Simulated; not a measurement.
# The crystal structure of LiFeAs

LiFeAs, tetragonal, space group P4/nmm (No. 129); a = 3.729 Å and c = 6.054 Å. The picture shows the structure after relaxing cell and atoms with PBEsol.

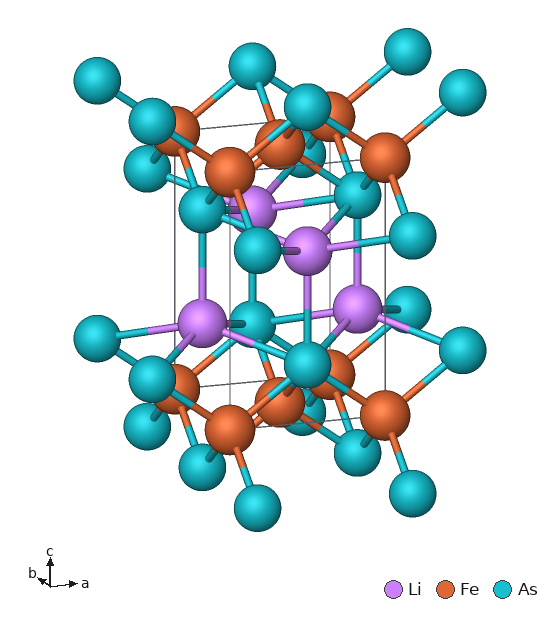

Thin lines mark the conventional cell. Atoms beyond the cell are drawn where they complete the neighbours of those inside.

## Questions

1. By how many As atoms is Li surrounded, and in which shape?
2. By how many As atoms is Fe surrounded, and in which shape?

## Answers

1. Five As, at the corners of a square pyramid, 2.67–2.72 Å away.
2. Four As, at the corners of a tetrahedron, 2.31 Å away.

The run (cell relaxation, PBEsol, spin-polarised, LiFeAs, 6 atoms, k-mesh 12×12×8, cutoff 420 eV) took 9.6 s on 1 × NVIDIA GB200 with 16 threads of Arm Neoverse V2, shared host.
